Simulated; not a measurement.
# Bi₂Pd₅: crystal structure

Bi₂Pd₅ in the monoclinic space group C2/m; a = 14.142 Å, b = 5.800 Å, c = 6.752 Å and β = 117.2°. This is the relaxed structure, by PBEsol.

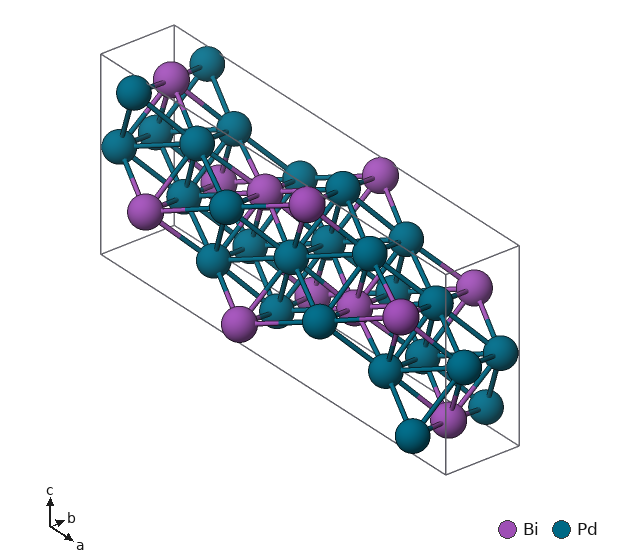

The frame is the conventional cell.

Of the 8 Bi atoms in the cell, 4 have ten Pd neighbours, 2.81–2.95 Å away. The other 4 have 11 Pd neighbours, 2.81–2.99 Å away.

With 4 formula units in a cell of 492.7 Å³ the density is 12.81 g/cm³. Whether Bi₂Pd₅ takes this structure at room conditions isn't tested here.

Run time: 4.5 min on 4 threads of Arm Neoverse V2, shared host (cell relaxation, PBEsol, Bi2Pd5, 14 atoms, k-mesh 7×7×7, cutoff 420 eV).
